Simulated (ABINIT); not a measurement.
# K2S (Fm-3m): G0W0 in ABINIT against the screening cutoff in the self-energy, part 2 of 2

Wanted: the cheapest screening cutoff in the self-energy that holds the gap of K2S (Fm-3m).

ABINIT 10.8.3; PBE and many-body steps on it, plane waves. Known limits of the many-body steps: not at the basis limit; coarse k mesh.

So far. Step 5 (2.3 Ha): The gap on the mesh goes from 2.40 eV to 3.72 eV, a correction of +1.32 eV. Step 6 (3.2 Ha): Against the run before, the gap moves by +0.082 eV.

**7. 4.9 Ha**

Level of this step: G0W0 on PBE, plane waves, norm-conserving pseudopotentials (ABINIT).

The input, run.abi:

```
acell 3*1.0 Angstrom
rprim 
  -0.000000000000 3.695500000000 3.695500000000
  3.695500000000 -0.000000000000 3.695500000000
  3.695500000000 3.695500000000 -0.000000000000
ntypat 2
znucl 19 16
natom 3
typat 1 1 2
xred 
  0.250000000000 0.250000000000 0.250000000000
  0.750000000000 0.750000000000 0.750000000000
  0.000000000000 0.000000000000 0.000000000000
pp_dirpath "pseudos"
pseudos "K.upf, S.upf"
ecut 33
ngkpt 2 2 2
nshiftk 1
shiftk 0 0 0
kptopt 1
chksymbreak 0
istwfk *1
occopt 1
irdwfk 1
optdriver 4
nband 176
gwcalctyp 0
ecutsigx 33
symsigma 1
nkptgw 2
kptgw 
  0.5000000000 0.5000000000 0.0000000000
  0.0000000000 0.0000000000 0.0000000000
bdgw 
  11 14
  10 15
ecuteps 4.9
irdscr 1
ppmodel 1
indata_prefix "in"
outdata_prefix "out"
tmpdata_prefix "tmp"
```

The run is started by

```
$ OMP_NUM_THREADS=1 mpirun -n 4 abinit run.abi > log
```

What it wrote:

```text
.Version 10.8.3 of ABINIT. v10.8.2 released Aug 2026.

 Symmetries : space group Fm -3 m (#225); Bravais cF (face-center cubic)
[... echo of the input left out ...]
== DATASET  1 ==================================================================
-   mpi_nproc: 4, omp_nthreads: 1 (-1 if OMP is not activated)

--- !DatasetInfo
iteration_state: {dtset: 1, }
dimensions: {natom: 3, nkpt: 3, mband: 176, nsppol: 1, nspinor: 1, nspden: 1, mpw: 6218, }
cutoff_energies: {ecut:  33.0, pawecutdg:  -1.0, }
[...]
Band     E0 <VxcDFT>   SigX SigC(E0)      Z dSigC/dE  Sig(E)    E-E0       E
[...]
14   7.147  -8.988  -4.067  -3.181   0.833  -0.201  -7.539   1.448   8.596
       15   7.147  -8.988  -4.067  -3.181   0.833  -0.201  -7.539   1.448   8.596

== END DATASET(S) ==============================================================
================================================================================

 -outvars: echo values of variables after computation  --------
           etotal      0.0000000000E+00
            nband         176
             nkpt           3
          spgroup         225
 [... the other variables as echoed above ...]

 Calculation completed.
```

The job ended after 10 s (4 MPI ranks of Arm Neoverse V2, shared host; peak memory 0.99 GiB).

This step gave:

```
G0W0 gap on the points computed              : 3.859 eV
starting gap on the mesh                     : 2.395 eV
k of the valence top                         : 0.5, 0.5, 0
k of the conduction bottom                   : 0, 0, 0
least direct G0W0 gap on the computed points : 4.053 eV
```

Against the run before, the gap moves by +0.061 eV.

**8. 6.5 Ha**

run.abi: that of step 7 with these lines changed.

```diff
@@ -36,3 +36,3 @@
   10 15
-ecuteps 4.9
+ecuteps 6.5
 irdscr 1
```

What it wrote:

```text
.Version 10.8.3 of ABINIT. v10.8.2 released Aug 2026.

 Symmetries : space group Fm -3 m (#225); Bravais cF (face-center cubic)
[... echo of the input left out ...]
== DATASET  1 ==================================================================
-   mpi_nproc: 4, omp_nthreads: 1 (-1 if OMP is not activated)

--- !DatasetInfo
iteration_state: {dtset: 1, }
dimensions: {natom: 3, nkpt: 3, mband: 176, nsppol: 1, nspinor: 1, nspden: 1, mpw: 6218, }
cutoff_energies: {ecut:  33.0, pawecutdg:  -1.0, }
[...]
Band     E0 <VxcDFT>   SigX SigC(E0)      Z dSigC/dE  Sig(E)    E-E0       E
[...]
14   7.147  -8.988  -4.067  -3.178   0.832  -0.202  -7.537   1.450   8.598
       15   7.147  -8.988  -4.067  -3.178   0.832  -0.202  -7.537   1.450   8.598

== END DATASET(S) ==============================================================
================================================================================

 -outvars: echo values of variables after computation  --------
           etotal      0.0000000000E+00
            nband         176
             nkpt           3
          spgroup         225
 [... the other variables as echoed above ...]

 Calculation completed.
```

Elapsed: 20 s, on 4 MPI ranks; peak memory 1.3 GiB.

This step gave:

* G0W0 gap on the points computed: 3.867 eV
* starting gap on the mesh: 2.395 eV
* k of the valence top: 0.5, 0.5, 0
* k of the conduction bottom: 0, 0, 0
* least direct G0W0 gap on the computed points: 4.057 eV

Against the run before, the gap moves by +0.008 eV.

**9. The runs together**

Times are wall times on 4 MPI ranks of Arm Neoverse V2, shared host, good to a factor of about two. A run's time includes the screening step that it read.

| run | mesh | bands | screening cutoff (eV) | DFT gap (eV) | gap on the mesh (eV) | direct (eV) | ε∞ used | time |
| --- | --- | --- | --- | --- | --- | --- | --- | --- |
| 0.7 Ha | 2×2×2 | 176 | 19 | 2.395 | 3.657 | 3.849 | 3.52 | 16 s |
| 1.3 Ha | 2×2×2 | 176 | 35.4 | 2.395 | 3.594 | 3.806 | 3.52 | 16 s |
| 2.3 Ha | 2×2×2 | 176 | 62.6 | 2.395 | 3.716 | 3.924 | 3.52 | 16 s |
| 3.2 Ha | 2×2×2 | 176 | 87.1 | 2.395 | 3.798 | 4.001 | 3.52 | 18 s |
| 4.9 Ha | 2×2×2 | 176 | 133.3 | 2.395 | 3.859 | 4.053 | 3.52 | 22 s |
| 6.5 Ha | 2×2×2 | 176 | 176.9 | 2.395 | 3.867 | 4.057 | 3.52 | 33 s |

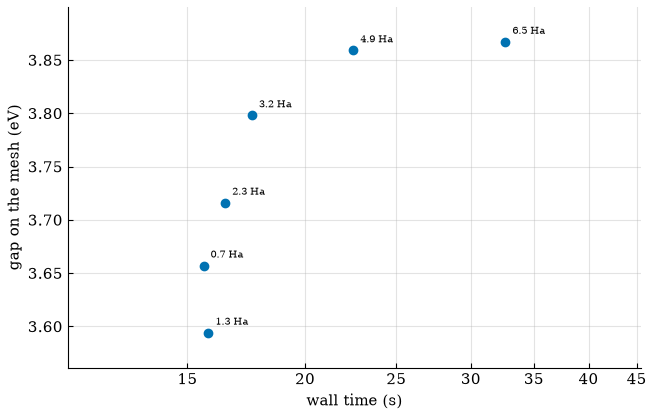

Result against wall time.

**10. Results**

```json
{
  "0.7 Ha": "3.657 eV",
  "1.3 Ha": "3.594 eV",
  "2.3 Ha": "3.716 eV",
  "3.2 Ha": "3.798 eV",
  "4.9 Ha": "3.859 eV",
  "6.5 Ha": "3.867 eV",
  "known limits": "not at the basis limit; coarse k mesh"
}
```

The setting moved: screening cutoff in the self-energy. From 0.7 Ha to 6.5 Ha the gap moves by +0.21 eV, for 2.1 times the time, not steadily: it passes through 3.59 eV. It holds to 0.03 eV from 4.9 Ha on. Bands and screening cutoff are coupled, so a series along one setting does not show full convergence. Bands and cutoff are finite, so the gap is not at the basis limit. The miss can reach some tenths of an eV and take either sign; the mesh is an error of its own. In the G0W0 runs levels were corrected at 2 k points alone, so a gap called «on the mesh» is the least over those, and an edge elsewhere would be missed. The 2×2×2 mesh is coarse for this cell, which bears on the long-range parts of exchange and screening.

[Paths, hosts, dates, memory and timing lines, banners, echoed tables and standing remarks are left out of the program output.]

[Logs are printed without paths, hosts, clocks, repeated set-up lines and the standing remarks that a program may print on its own settings, such as how far it seeks lower states.]

[Runs of the session that timed out or met a known fault of the program may be left out.]

[Hosts, paths, dates, database ids (printed as entryN), source tags and the programs' standing remarks are cut or masked in the printed files.]

[G0W0 gaps are taken among the corrected bands and points alone; a level outside them can change the order at an edge.]

[Where the unnamed code stands beside ABINIT at settings called matched, ABINIT's density can come from a denser mesh and the files from another edition; pairs whose starting gaps differed by over 0.03 eV were left out, so agreement reads better than it is.]
